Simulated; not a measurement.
# NbRu: single-point calculation

The run: single-point calculation of NbRu (Pm-3m, 2 atoms in the cell). Method and program: DFT, PBE, paw_fr, spin-orbit coupling.

The structure derives from an entry of the Crystallography Open Database. Figures and captions count atoms from 1; the log counts them from 0 in places.

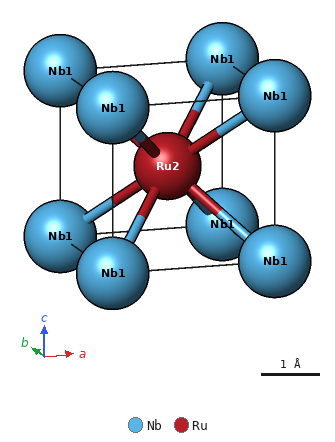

The structure (ball-and-stick view of the cell of the calculation, seen slightly off an axis; atoms are numbered from 1 in the order of the input). Near neighbours in the crystal (not all of them lie inside the picture): Nb has 8 Ru at 2.58 Å; Ru has 8 Nb at 2.58 Å.

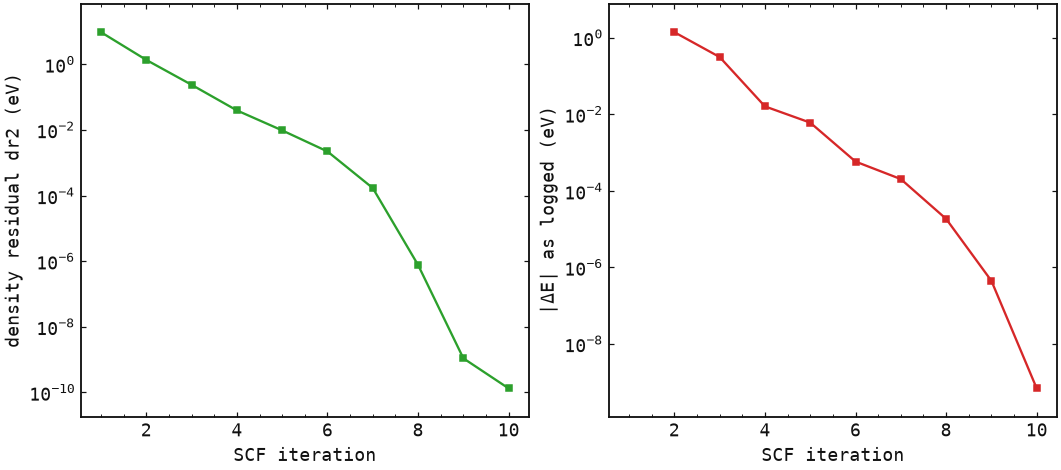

Convergence of the self-consistent field: density residual dr2 and size of the energy change against the SCF iteration. The residual falls at every step.

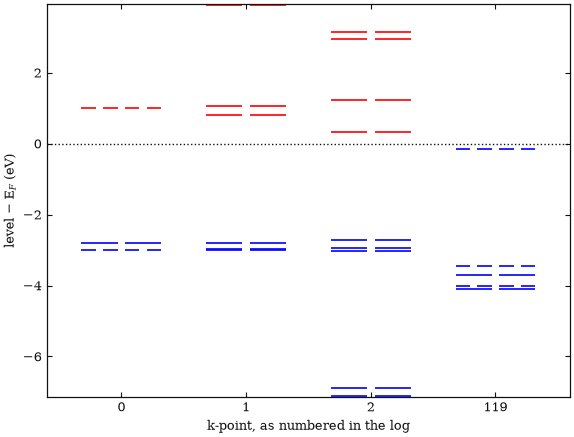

Kohn–Sham levels near the Fermi level (dotted) at the few k-points that the log prints; levels within 0.02 eV of each other stand side by side. The system is metallic on the full mesh.

These pictures come from the run below.

**Input**
```yaml
crystal:
  lattice:
    - [2.9829178018, 0.0, 0.0]
    - [0.0, 2.9829178018, 0.0]
    - [0.0, 0.0, 2.9829178018]
  atoms:
    - { symbol: Nb, position: [0.0, 0.0, 0.0] }
    - { symbol: Ru, position: [0.5, 0.5, 0.5] }
basis:
  ecutwfc: 420
kpoints:
  mp_grid: { grid: [14, 14, 14] }
hamiltonian:
  xc: pbe
  pseudopotentials: { kind: paw_fr }
scf:
  occupations: { method: gaussian, width: 0.1 }
output:
  forces: true
  eigenvalues: true
  stress: true
magnetization:
  noncollinear: true
  spin_orbit: true
```

Command:
```bash
dft run input.yaml --threads 1 --pin off --max-ram 1331MiB --backend cpu --events-out ev --progress --plain --runs-dir out
```

**The program's output**
```
Engine: dft, aarch64-unknown-linux-gnu
Pseudopotentials: kind: paw_fr
Pseudopotential: Nb, paw_fr, valence charge 13, recommended cutoff 420 eV (normal), Nb.paw#standard-fr
Pseudopotential: Ru, paw_fr, valence charge 16, recommended cutoff 420 eV (normal), Ru.paw#standard-fr
Functional definition: PBE
  parameter kappa = 0.804
  parameter beta = 0.06672455060314922
  exchange = pbe_x(kappa = kappa, mu = beta*pi^2/3)
  correlation = pbe_c(beta = beta)
non-collinear run that drives no moment, with spin-orbit: no starting moment large enough to seed its density (crystal.atoms[].spin), no starting occupations that ask for one, no magnetisation constraint and no magnetic field, so the semilocal B_xc is pinned to zero
Crystal: 2 atoms, lattice volume = 26.541 Å³
Basis set: ecut = 420 eV, 485 PW (Γ), exchange–correlation on 40×40×40 points (8 copies of the dense FFT grid, shifted against one another)
Bands: 38, of which v1, the nominal top of the filled ones, is band 29 counted from 1 (28 counted from 0)
Symmetry: 48 space group operations + 48 with time reversal
Magnetic group: BNS 221.93 (UNI 1595), of the structure as read, at distance tolerance 3.0e-5 Å
k-points: 120 of 2744
Projection manifold: j_resolved (fully-relativistic pseudo-atomic orbitals)
Non-local potential: Nb, projectors of the file, l = 0: 3, l = 1: 4, l = 2: 4, l = 3: 2
Non-local potential: Ru, projectors of the file, l = 0: 3, l = 1: 4, l = 2: 4, l = 3: 2
PAW form: soft (Blöchl's): semilocal exchange-correlation on the pseudo side does not see the compensation charge
PAW one-centre angular grid: Nb, 590 points (default); XC on 64 Gauss nodes
PAW one-centre angular grid: Ru, 590 points (default); XC on 64 Gauss nodes
Initial density: superposition of atomic densities (chi_scale 0.1, normalization cell, long waves kept (reshape's long-wave potential 0.00 eV rms))
Initial wavefunctions: pseudopotential atomic-orbital guess
Functional: x = pbe(κ = 0.804, μ = 0.2195149727645171), c = pbe(β = 0.06672455060314922)
SCF iter   1: F=—  HF=-10434.692948 eV  |F-HF|=—  |Δ(HF+E_count)|=         —  Δρ=1.73e-1  dr2=9.60e0  dr2_m=0.00e0 (ungated)  ethr=3.10e-3  |M|=0.00e0 ∫|m|=0.00e0 μB  |m|>n=0.0e0 m-floor=0.0e0 τ_xc=0.0e0  β_m=0.30  ⟨swp⟩=7.3  Hψ=10579  notcnv=0
preconditioner: auto → none  [metal: Δε(μ)=0.022 eV  Ē_g=6.342 eV  σ=0.100 eV  W_gap=0.12  n_scr=6 (ndim 8)  ℏωp=26.0 eV  f_vac=0.000  D(μ)=1.98/eV (n_scr^D=26)  sad-step TF]
SCF iter   2: F=—  HF=-10433.287921 eV  |F-HF|=—  |Δ(HF+E_count)|=    1.41e0  Δρ=7.78e-2  dr2=1.37e0  dr2_m=0.00e0 (ungated)  ethr=3.10e-3  |M|=0.00e0 ∫|m|=0.00e0 μB  |m|>n=0.0e0 m-floor=0.0e0 τ_xc=0.0e0  β_m=0.38  ⟨swp⟩=2.1  Hψ=4495  notcnv=0  defer=290
SCF iter   3: F=—  HF=-10432.972105 eV  |F-HF|=—  |Δ(HF+E_count)|=   3.16e-1  Δρ=3.30e-2  dr2=2.39e-1  dr2_m=0.00e0 (ungated)  ethr=3.10e-3  |M|=0.00e0 ∫|m|=0.00e0 μB  |m|>n=0.0e0 m-floor=0.0e0 τ_xc=0.0e0  β_m=0.41  ⟨swp⟩=2.4  Hψ=3637  notcnv=0  defer=290
SCF iter   4: F=—  HF=-10432.955893 eV  |F-HF|=—  |Δ(HF+E_count)|=   1.62e-2  Δρ=1.37e-2  dr2=3.96e-2  dr2_m=0.00e0 (ungated)  ethr=8.23e-4  |M|=0.00e0 ∫|m|=0.00e0 μB  |m|>n=0.0e0 m-floor=0.0e0 τ_xc=0.0e0  β_m=0.59  ⟨swp⟩=2.0  Hψ=3423  notcnv=0  defer=298
SCF iter   5: F=—  HF=-10432.961987 eV  |F-HF|=—  |Δ(HF+E_count)|=   6.09e-3  Δρ=5.91e-3  dr2=9.74e-3  dr2_m=0.00e0 (ungated)  ethr=1.37e-4  |M|=0.00e0 ∫|m|=0.00e0 μB  |m|>n=0.0e0 m-floor=0.0e0 τ_xc=0.0e0  β_m=0.53  ⟨swp⟩=2.5  Hψ=4039  notcnv=0  defer=296
SCF iter   6: F=—  HF=-10432.961402 eV  |F-HF|=—  |Δ(HF+E_count)|=   5.85e-4  Δρ=2.88e-3  dr2=2.22e-3  dr2_m=0.00e0 (ungated)  ethr=3.36e-5  |M|=0.00e0 ∫|m|=0.00e0 μB  |m|>n=0.0e0 m-floor=0.0e0 τ_xc=0.0e0  β_m=0.76  ⟨swp⟩=1.0  Hψ=2200  notcnv=0  defer=296
SCF iter   7: F=—  HF=-10432.961199 eV  |F-HF|=—  |Δ(HF+E_count)|=   2.04e-4  Δρ=7.56e-4  dr2=1.70e-4  dr2_m=0.00e0 (ungated)  ethr=7.66e-6  |M|=0.00e0 ∫|m|=0.00e0 μB  |m|>n=0.0e0 m-floor=0.0e0 τ_xc=0.0e0  β_m=0.51  ⟨swp⟩=1.2  Hψ=2176  notcnv=0  defer=296
SCF iter   8: F=—  HF=-10432.961180 eV  |F-HF|=—  |Δ(HF+E_count)|=   1.86e-5  Δρ=5.52e-5  dr2=7.70e-7  dr2_m=0.00e0 (ungated)  ethr=5.85e-7  |M|=0.00e0 ∫|m|=0.00e0 μB  |m|>n=0.0e0 m-floor=0.0e0 τ_xc=0.0e0  β_m=0.74  ⟨swp⟩=1.8  Hψ=2446  notcnv=0  defer=296
SCF iter   9: F=—  HF=-10432.961180 eV  |F-HF|=—  |Δ(HF+E_count)|=   4.46e-7  Δρ=4.81e-6  dr2=1.10e-9  dr2_m=0.00e0 (ungated)  ethr=3.45e-10  |M|=0.00e0 ∫|m|=0.00e0 μB  |m|>n=0.0e0 m-floor=0.0e0 τ_xc=0.0e0  β_m=0.86  ⟨swp⟩=9.2  Hψ=10373  notcnv=0
SCF iter  10: F=-10432.961180 eV  HF=-10432.961180 eV  |F-HF|=1.09e-10  |Δ(HF+E_count)|=  6.89e-10  Δρ=7.31e-7  dr2=1.33e-10  dr2_m=0.00e0 (ungated)  ethr=3.81e-12  |M|=0.00e0 ∫|m|=0.00e0 μB  |m|>n=0.0e0 m-floor=0.0e0 τ_xc=0.0e0  ⟨swp⟩=1.0  Hψ=6654  notcnv=0
SCF 1 converged in 10 iterations: F = -10432.961180 eV  dr2 = 1.33e-10
  greatest PAW one-centre occupation: 0.999 electrons in one spin orbital (limit 2), on the Ru atom at site 1 (counted from 0), in its partial waves of l = 0
SCF converged after 10 iterations
Magnetization: |M| = 0.0000 μB,  M = (+0.0000, +0.0000, +0.0000) μB
Absolute magnetization: 0.0000 μB (∫|m|)
  site 0: m = (+0.0000, +0.0000, +0.0000) μB, |m| = 0.0000 μB  (R = 1.07 Å)
  site 1: m = (+0.0000, +0.0000, +0.0000) μB, |m| = 0.0000 μB  (R = 1.07 Å)
Free energy (F): -10432.961180 eV
Harris-Foulkes:  -10432.961180 eV  (|F-HF|=1.09e-10)
Internal energy: -10432.948624 eV  (E = F + TS)
E sigma→0 (E₀):  -10432.954902 eV
Entropy (-TS):   -0.012557 eV (-6.278 meV/atom)
Fermi energy:    25.709903 eV
--- Per-component energies (eV) ---
  E_band       = -14.919611
  E_kinetic    = 927.491029
  E_local      = -1783.106354  (includes V_loc(G=0)·N_el)
  E_nonlocal   = 464.175124
  E_hartree    = 584.554463
  E_xc         = -372.279254
  E_vxc        = -460.496371  (∫ρ·V_xc dr)
  E_paw        = -6538.020329  (= ΣΔE_a)
  E_vpaw       = -332.092115  (= ΣTr[D̂ρ^β])
  E_aug_tail   = -0.000162  (compensation charges beyond the density's cutoff)
  E_ewald      = -3715.763141
  E_smearing   = -0.012557  (= −TS)
  E_closure    = 0.000000  (closes the sum)
  Σ components = -10432.961180   (vs F -10432.961180, Δ=0.00e0)
--- Forces (eV/Å), atoms counted from 1 ---
  atom   1  Nb    -0.00000000     0.00000000     0.00000000
  atom   2  Ru     0.00000000     0.00000000     0.00000000
  max |Σ_I F_I| component: 6.03e-29 eV/Å
--- Stress (GPa, compression-positive) ---
       64.192796       0.000000       0.000000
        0.000000      64.192796       0.000000
        0.000000       0.000000      64.192796
  P = ⅓ Tr σ = 64.1928 GPa (641.928 kbar)
--- Band table (eV; the first three rows and the last of 120) ---
  k-point 0: bands = ["-47.7495", "-47.7495", "-29.6525", "-29.6525", "-20.0930", "-20.0930", "-16.7183", "-16.7183", "-16.7183", "-16.7183", "-6.9438", "-6.9438", "-4.8051", "-4.8051", "-4.8051", "-4.8051", "17.4417", "17.4417", "18.3227", "18.3227", "18.3227", "18.3227", "22.7091", "22.7091", "22.7091", "22.7091", "22.8951", "22.8951", "26.7004", "26.7004", "26.7004", "26.7004", "30.0327", "30.0327", "30.0327", "30.0327", "30.2393", "30.2393"]
  k-point 1: bands = ["-47.7486", "-47.7486", "-29.6503", "-29.6503", "-20.0942", "-20.0942", "-16.7235", "-16.7235", "-16.7163", "-16.7163", "-6.9557", "-6.9557", "-4.8345", "-4.8345", "-4.8061", "-4.8061", "17.5778", "17.5778", "18.3880", "18.3880", "18.4481", "18.4481", "22.6988", "22.6988", "22.7325", "22.7325", "22.9082", "22.9082", "26.5223", "26.5223", "26.7646", "26.7646", "29.6043", "29.6043", "29.7329", "29.7329", "30.0281", "30.0281"]
  k-point 2: bands = ["-47.7459", "-47.7459", "-29.6443", "-29.6443", "-20.0975", "-20.0975", "-16.7378", "-16.7378", "-16.7105", "-16.7105", "-6.9904", "-6.9904", "-4.9141", "-4.9141", "-4.8086", "-4.8086", "17.9704", "17.9704", "18.5825", "18.5825", "18.8079", "18.8079", "22.6765", "22.6765", "22.7639", "22.7639", "22.9916", "22.9916", "26.0266", "26.0266", "26.9483", "26.9483", "28.6721", "28.6721", "28.8518", "28.8518", "29.7049", "29.7049"]
  k-point 119: bands = ["-47.6961", "-47.6961", "-29.4509", "-29.4509", "-20.2275", "-20.2275", "-16.8907", "-16.8907", "-16.8907", "-16.8907", "-7.4986", "-7.4986", "-5.4878", "-5.4878", "-5.4878", "-5.4878", "21.6069", "21.6069", "21.6973", "21.6973", "21.6973", "21.6973", "22.0056", "22.0056", "22.2623", "22.2623", "22.2623", "22.2623", "25.5703", "25.5703", "25.5703", "25.5703", "30.0221", "30.0221", "30.0221", "30.0221", "34.2970", "34.2970"]
```

**Key numbers**

```tsv
quantity	value
outcome	converged
space group (tolerance 0.01 Å)	Pm-3m (221)
electrons treated	29
free energy	−10432.9612 eV
Fermi energy	25.710 eV
gap on the k-point mesh	none (metallic)
net moment of the cell	0.00 μB
integrated absolute moment	0.00 μB
pressure	64.19 GPa
largest force (length of the vector)	under 0.001 eV/Å
hardware	1 thread of an Arm (aarch64) CPU, shared host
wall time	25 s
peak memory	0.51 GiB
```

Settings chosen away from the usual ones: hamiltonian.pseudopotentials set to {"kind": "paw_fr"}; magnetization set to {"noncollinear": true, "spin_orbit": true}. The cell is under a pressure of 64 GPa at this level, so it is not at its equilibrium volume.
